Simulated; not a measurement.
# Ta12O: the cost of one run

Program: an electronic-structure code. Level of theory: DFT PBE, scalar-relativistic, plane waves, PAW. These are calculated values, not measurements.

6 further runs of the same task are left out: 6 set aside as unsound or not needed.

**1. The system as given**

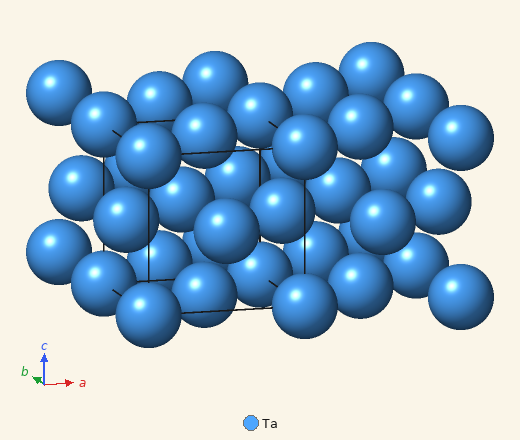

The starting structure, seen slightly off an axis (tantalum blue). 2×2×1 cells are drawn. Atoms on the faces are drawn again on the opposite ones. The cell drawn here is the conventional one.

Structure file:

```
CELL_PARAMETERS angstrom
0.00000 2.11155 2.11155
2.11155 0.00000 2.11155
2.11155 2.11155 0.00000
ATOMIC_POSITIONS crystal
Ta 0.00000 0.00000 0.00000
```

This cell was relaxed beforehand with the same method: volume 18.83 Å³/atom, gap on the mesh none (metal).

**2. Setting up the map**

Atoms count from 1 in the order of the input.

O is moved over the surface cell; relaxed at each place: the height of the adsorbate's atoms; substrate rigid; the origin of the map has the adsorbate above Ta9.

The axes are (1) position of O13 along the first surface vector, from above Ta9: 6 values from 0.000 to 0.833, periodic; (2) position of O13 along the second surface vector, from above Ta9: 6 values from 0.000 to 0.833, periodic.

Relaxed at each point: the height of the adsorbate's atoms; substrate rigid. Points are written as (first, second).

The two vectors of the plane (Å): (2.986, 0.000, 0.000); (0.000, 2.986, 0.000).

**3. The run at (0/6, 0/6) of the map's two axes**

File input.yaml:

```yaml
crystal:
  lattice:
    - [5.9723607034, 0.0, 0.0]
    - [0.0, 5.9723607034, 0.0]
    - [0.0, 0.0, 19.6753827761]
  atoms:
    - { symbol: Ta, position: [0.25, 0.25, 0.2032997297] }
    - { symbol: Ta, position: [0.25, 0.75, 0.2032997297] }
    - { symbol: Ta, position: [0.75, 0.25, 0.2032997297] }
    - { symbol: Ta, position: [0.75, 0.75, 0.2032997297] }
    - { symbol: Ta, position: [0.0, 0.0, 0.3094166867] }
    - { symbol: Ta, position: [0.0, 0.5, 0.3094166867] }
    - { symbol: Ta, position: [0.5, 0.0, 0.3094166867] }
    - { symbol: Ta, position: [0.5, 0.5, 0.3094166867] }
    - { symbol: Ta, position: [0.25, 0.25, 0.4155132771] }
    - { symbol: Ta, position: [0.25, 0.75, 0.4155132771] }
    - { symbol: Ta, position: [0.75, 0.25, 0.4155132771] }
    - { symbol: Ta, position: [0.75, 0.75, 0.4155132771] }
    - { symbol: O, position: [0.25, 0.25, 0.5354601177] }
basis:
  ecutwfc: 420
kpoints:
  mp_grid: { grid: [5, 5, 1] }
hamiltonian:
  xc: pbe
  pseudopotentials: { kind: paw, paw: { folder: soft_1 } }
scf:
  occupations: { method: gaussian, width: 0.1 }
output:
  forces: true
  eigenvalues: true
relax:
  adjacent_minimum: "off"
  f_tol: 0.025
  max_steps: 16
  constraints:
    - { sites: [0, 1, 2, 3, 4, 5, 6, 7, 8, 9, 10, 11] }
    - { sites: [12], fix: xy }
efield:
  axis: 3
  dipole_correction: true
  ramp_width: 0.04
```

Started as:

```
dft run input.yaml --threads 4 --pin off --max-ram 12288MiB --backend cpu --events-out ev --progress --plain --runs-dir out
```

Q: Estimate wall time and peak memory on 4 threads of Arm Neoverse V2, shared host.

About 56 s, with a peak of 1.6 GiB.
